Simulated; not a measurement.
# EuRh₂Si₂ seen along its three axes

EuRh₂Si₂ in the tetragonal space group I4/mmm, with a = 4.106 Å and c = 10.215 Å. Cell and atoms were relaxed with PBE.

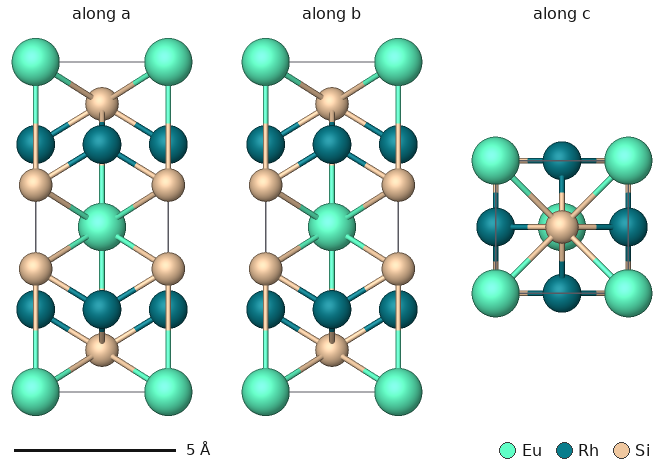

Down c the outline of the cell is a square, 4.11 Å on a side. The other two views show the cell's height c = 10.21 Å.

Atoms that lie behind one another merge in such a view: the 27 balls drawn show at 17 places down a, 17 places down b and 9 places down c.

The structure is taken as given: this run doesn't tell whether it is the form that the compound takes at room conditions.

Measured cost: 2.9 min on 8 threads of Intel Xeon at 2.70GHz, shared host (cell relaxation, PBE, spin-polarised, EuSi2Rh2, 10 atoms, k-mesh 8×8×8, cutoff 420 eV).
